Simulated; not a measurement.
# CHSi (quartet): correlated methods under varied settings at scale of all distances = 1.119

Aim: run CHSi (quartet) at one geometry under a spread of methods and options, and see what each costs and gives.

The runs use an electronic-structure code, Gaussian basis; the settings change from run to run.

16 further runs of the same task are left out: 15 that didn't finish, 1 set aside as unsound or not needed.

## 1. The system

The geometry derives from a PBE0/def2-TZVP stationary point (not a proven minimum). All distances are scaled together.

3 atoms, charge 0, spin multiplicity 4.

Atoms are counted from 1 here; the program's logs count them from 0.

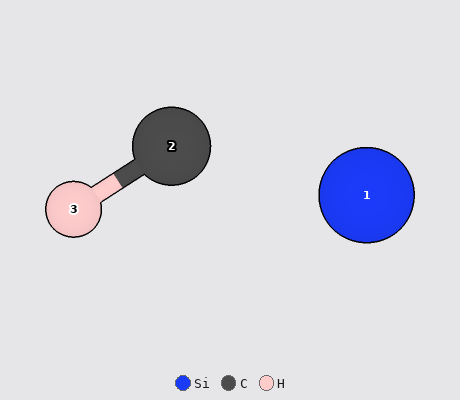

The geometry (silicon blue, carbon dark grey, hydrogen pink); atoms are numbered from 1 in the order of the file.

## 2. CASCI(7,6)/6-31G

The input, in.yaml:

```yaml
crystal:
  periodic: [false, false, false]
  atoms:
    - {symbol: Si, position_ang: [0.000000, 0.036427, 0.690683]}
    - {symbol: C, position_ang: [0.000000, -0.142139, -1.419512]}
    - {symbol: H, position_ang: [0.000000, 0.678728, -2.330352]}
basis:
  gaussian: {orbitals: 6-31G}
magnetization: {spin_polarized: false, initial_magnetization: 3}
correlation: {active_space: {window: {electrons: 7, orbitals: 6}, fixed_orbitals: true}}
output: {forces: true}
```

Command:

```bash
$ dft run in.yaml --threads 1 --pin off --events-out ev --progress --plain --max-ram 2393MiB
```

The program printed:

```text
Functional definition: HF
  name "HF"
  cite "Fock, Z. Phys. 61, 126 (1930) doi:10.1007/BF01340294"
  parent pbe
  exchange = exact_x
  correlation = 0
299 factors; integrals over basis functions are off by at most 2.9e-4 eV
mean field evaluation 1: about -8901.1181 eV, gradient 7.4e0 eV
mean field evaluation 2: about -8901.1191 eV, gradient 7.4e0 eV
mean field evaluation 4: about -8902.1394 eV, gradient 1.7e0 eV
mean field evaluation 8: about -8902.2365 eV, gradient 7.3e-2 eV
mean field evaluation 16: about -8901.9644 eV, gradient 6.9e-2 eV
mean field evaluation 32: about -8890.8024 eV, gradient 1.7e1 eV
mean field evaluation 64: about -8902.0337 eV, gradient 2.8e0 eV
mean field evaluation 96: about -8899.3894 eV, gradient 2.9e0 eV
mean field -8902.23656684 eV, -327.1511596788 hartree, gradient 1.7e-6 eV, S^2 3.750000; 11 other end points of the search recorded, 0 dependent functions left out
reference -8902.23656684 eV, -327.1511596788 hartree; 12, 9 occupied and 12, 15 virtual orbitals, 299 factors
state -8902.44984058 eV, -327.1589973439 hartree
the calculation of the forces begins
Total energy: -8902.44984058 eV, -327.1589973439 hartree
Atom 0 at     0.000000     0.036427     0.690683 Å, force     0.000000    -0.077703    -1.918040 eV/Å
Atom 1 at     0.000000    -0.142139    -1.419512 Å, force     0.000000     2.274643    -0.737189 eV/Å
Atom 2 at     0.000000     0.678728    -2.330352 Å, force     0.000000    -2.196940     2.655229 eV/Å
Dipole moment:    -0.000000     0.087450     0.097040 e Å
```

Wall time 0.54 s (1 thread of Arm Neoverse V1, shared host).

From the report: 46 determinants; active occupations 2.00, 1.97, 1.00, 1.00, 1.00, 0.03.

## 3. BCCD on UHF/def2-mTZVP

The input, in.yaml:

```yaml
crystal:
  periodic: [false, false, false]
  atoms:
    - {symbol: Si, position_ang: [0.000000, 0.036427, 0.690683]}
    - {symbol: C, position_ang: [0.000000, -0.142139, -1.419512]}
    - {symbol: H, position_ang: [0.000000, 0.678728, -2.330352]}
basis:
  gaussian: {orbitals: def2-mTZVP}
magnetization: {spin_polarized: true, initial_magnetization: 3}
correlation: {method: bccd, electrons: valence, diis_vectors: 2}
accuracy: high
```

Same command.

The program printed:

```text
Functional definition: HF
  name "HF"
  cite "Fock, Z. Phys. 61, 126 (1930) doi:10.1007/BF01340294"
  parent pbe
  exchange = exact_x
  correlation = 0
763 factors; integrals over basis functions are off by at most 3.5e-9 eV
mean field evaluation 1: about -8902.2100 eV, gradient 9.6e0 eV
mean field evaluation 2: about -8902.2500 eV, gradient 9.6e0 eV
mean field evaluation 4: about -8903.4698 eV, gradient 2.4e0 eV
mean field evaluation 8: about -8903.6913 eV, gradient 3.4e-1 eV
mean field evaluation 16: about -8903.6971 eV, gradient 2.5e-8 eV
mean field evaluation 32: about -8903.5352 eV, gradient 9.5e-2 eV
mean field evaluation 64: about -8903.6948 eV, gradient 8.6e-2 eV
mean field evaluation 96: about -8894.1947 eV, gradient 1.7e1 eV
mean field evaluation 128: about -8899.7520 eV, gradient 1.1e1 eV
mean field evaluation 160: about -8901.2918 eV, gradient 1.3e-3 eV
mean field evaluation 192: about -8900.8512 eV, gradient 7.3e-3 eV
mean field evaluation 224: about -8903.1087 eV, gradient 4.6e0 eV
mean field evaluation 256: about -8900.0428 eV, gradient 4.6e0 eV
mean field evaluation 288: about -8900.1767 eV, gradient 2.5e-2 eV
mean field evaluation 320: about -8903.6971 eV, gradient 8.6e-3 eV
mean field evaluation 352: about -8899.9478 eV, gradient 5.1e-1 eV
mean field evaluation 384: about -8901.0721 eV, gradient 2.4e0 eV
mean field evaluation 416: about -8901.3485 eV, gradient 2.5e-1 eV
mean field -8903.69707030 eV, -327.2048321910 hartree, gradient 2.7e-8 eV, S^2 3.783225; 12 other end points of the search recorded, 0 dependent functions left out
determinant -8903.69707030 eV, -327.2048321910 hartree, with singles and doubles -8908.36042543 eV, -327.3762073311 hartree
determinant -8903.53545377 eV, -327.1988928930 hartree, with singles and doubles -8908.10411823 eV, -327.3667882150 hartree
determinant -8901.40179651 eV, -327.1204824348 hartree, with singles and doubles -8905.94874555 eV, -327.2875797301 hartree
determinant -8901.29181039 eV, -327.1164405195 hartree, with singles and doubles -8905.90143644 eV, -327.2858411524 hartree
determinant -8901.20083324 eV, -327.1130971709 hartree, with singles and doubles -8905.50696117 eV, -327.2713444536 hartree
determinant -8900.85122392 eV, -327.1002492654 hartree, with singles and doubles -8905.21323435 eV, -327.2605501919 hartree
determinant -8903.69707030 eV, -327.2048321910 hartree, with singles and doubles -8908.36177311 eV, -327.3762568572 hartree
determinant -8903.53545377 eV, -327.1988928930 hartree, with singles and doubles -8908.10783887 eV, -327.3669249462 hartree
6 core orbitals not correlated: weight in the atoms' cores, before any rotation towards them, 1.000 or more for the frozen orbitals, at most 0.000 for the correlated occupied ones
reference -8903.69707030 eV, -327.2048321910 hartree; 6, 3 occupied and 32, 35 virtual orbitals, 763 factors
second order -3.75243241 eV of doubles, -0.00000000 eV of singles
cycle   1  -4.65431905 eV  change    1.0e-2 eV  update   9.6e-3
cycle   2  -4.65269412 eV  change    1.6e-3 eV  update   3.4e-3
cycle   3  -4.64949093 eV  change    3.2e-3 eV  update   2.3e-3
cycle   4  -4.64941881 eV  change    7.2e-5 eV  update   1.3e-3
cycle   5  -4.64964534 eV  change   -2.3e-4 eV  update   7.5e-4
cycle   6  -4.64987083 eV  change   -2.3e-4 eV  update   4.3e-4
cycle   7  -4.64990347 eV  change   -3.3e-5 eV  update   2.6e-4
cycle   8  -4.64995829 eV  change   -5.5e-5 eV  update   1.6e-4
cycle   9  -4.64994279 eV  change    1.5e-5 eV  update   9.6e-5
cycle  10  -4.64994316 eV  change   -3.6e-7 eV  update   6.5e-5
cycle  11  -4.64993549 eV  change    7.7e-6 eV  update   3.8e-5
cycle  12  -4.64994145 eV  change   -6.0e-6 eV  update   2.3e-5
cycle  13  -4.64994242 eV  change   -9.7e-7 eV  update   1.8e-5
cycle  14  -4.64994563 eV  change   -3.2e-6 eV  update   1.3e-5
cycle  15  -4.64994644 eV  change   -8.1e-7 eV  update   9.7e-6
cycle  16  -4.64994850 eV  change   -2.1e-6 eV  update   6.6e-6
cycle  17  -4.64994780 eV  change    7.0e-7 eV  update   3.6e-6
cycle  18  -4.64994787 eV  change   -7.3e-8 eV  update   2.4e-6
cycle  19  -4.64994736 eV  change    5.1e-7 eV  update   1.6e-6
cycle  20  -4.64994730 eV  change    5.8e-8 eV  update   1.1e-6
cycle  21  -4.64994700 eV  change    3.1e-7 eV  update   5.7e-7
cycle  22  -4.64994695 eV  change    4.3e-8 eV  update   4.7e-7
cycle  23  -4.64994687 eV  change    7.8e-8 eV  update   3.3e-7
cycle  24  -4.64994679 eV  change    8.1e-8 eV  update   2.5e-7
cycle  25  -4.64994682 eV  change   -3.0e-8 eV  update   1.7e-7
cycle  26  -4.64994689 eV  change   -6.4e-8 eV  update   1.2e-7
cycle  27  -4.64994693 eV  change   -3.9e-8 eV  update   8.4e-8
cycle  28  -4.64994689 eV  change    3.9e-8 eV  update   4.9e-8
cycle  29  -4.64994691 eV  change   -1.8e-8 eV  update   3.4e-8
cycle  30  -4.64994689 eV  change    1.8e-8 eV  update   7.2e-8
cycle  31  -4.64994687 eV  change    2.1e-8 eV  update   2.6e-8
cycle  32  -4.64994686 eV  change    9.7e-9 eV  update   9.9e-9
cycle  33  -4.64994685 eV  change    5.0e-9 eV  update   4.8e-9
cycle  34  -4.64994685 eV  change    1.6e-9 eV  update   2.7e-9
cycle  35  -4.64994685 eV  change   9.1e-10 eV  update   1.5e-9
cycle  36  -4.64994685 eV  change  -2.2e-10 eV  update  8.2e-10
Total energy: -8908.34701715 eV, -327.3757145858 hartree
```

Wall time 7.5 s (1 thread of Arm Neoverse V1, shared host).

From the report: ⟨S²⟩ of the determinant 3.783 (pure quartet: 3.75); correlation -4.6499 eV; largest double amplitude 0.04.

## 4. CASSCF(7,7)/6-31G

The input, in.yaml:

```yaml
crystal:
  periodic: [false, false, false]
  atoms:
    - {symbol: Si, position_ang: [0.000000, 0.036427, 0.690683]}
    - {symbol: C, position_ang: [0.000000, -0.142139, -1.419512]}
    - {symbol: H, position_ang: [0.000000, 0.678728, -2.330352]}
basis:
  gaussian: {orbitals: 6-31G}
magnetization: {spin_polarized: false, initial_magnetization: 3}
correlation: {active_space: {window: {electrons: 7, orbitals: 7}}}
```

Same command.

The program printed:

```text
Functional definition: HF
  name "HF"
  cite "Fock, Z. Phys. 61, 126 (1930) doi:10.1007/BF01340294"
  parent pbe
  exchange = exact_x
  correlation = 0
299 factors; integrals over basis functions are off by at most 2.9e-4 eV
mean field evaluation 1: about -8901.1181 eV, gradient 7.4e0 eV
mean field evaluation 2: about -8901.1191 eV, gradient 7.4e0 eV
mean field evaluation 4: about -8902.1394 eV, gradient 1.7e0 eV
mean field evaluation 8: about -8902.2365 eV, gradient 7.3e-2 eV
mean field evaluation 16: about -8901.9644 eV, gradient 6.9e-2 eV
mean field evaluation 32: about -8890.8024 eV, gradient 1.7e1 eV
mean field evaluation 64: about -8902.0337 eV, gradient 2.8e0 eV
mean field evaluation 96: about -8899.3894 eV, gradient 2.9e0 eV
mean field -8902.23656684 eV, -327.1511596788 hartree, gradient 1.7e-6 eV, S^2 3.750000; 11 other end points of the search recorded, 0 dependent functions left out
reference -8902.23656684 eV, -327.1511596788 hartree; 12, 9 occupied and 12, 15 virtual orbitals, 299 factors
state -8903.47189595 eV, -327.1965571862 hartree
Total energy: -8903.47189595 eV, -327.1965571862 hartree
```

Wall time 2.4 s (1 thread of Arm Neoverse V1, shared host).

From the report: 441 determinants; active occupations 1.97, 1.96, 1.00, 1.00, 1.00, 0.04, 0.03.

## 5. The runs in one table

Where basis and cores are those of an earlier FCI/6-31G run (-8905.3723 eV), and the state is the same kind, the miss against it is given.

```tsv
level	correlated	functions	energy (eV)	from FCI (meV)	time
CASCI(7,6)/6-31G		24	-8902.4498	2922.4	0.54 s
BCCD on UHF/def2-mTZVP	valence	44	-8908.3470		7.5 s
CASSCF(7,7)/6-31G		24	-8903.4719	1900.4	2.4 s
```

## 6. Outcome

| quantity | value |
| --- | --- |
| runs | 3 |
| quickest | CASCI(7,6)/6-31G, 0.54 s |
| slowest | BCCD on UHF/def2-mTZVP, 7.5 s |

Total energies in different bases, with other cores or another treatment of relativity can't be set against each other. BCCD on UHF/def2-mTZVP took 14 times as long as CASCI(7,6)/6-31G; the jobs differ in more than the method. Hartree-Fock, CASSCF and CASCI lack dynamic correlation by design.
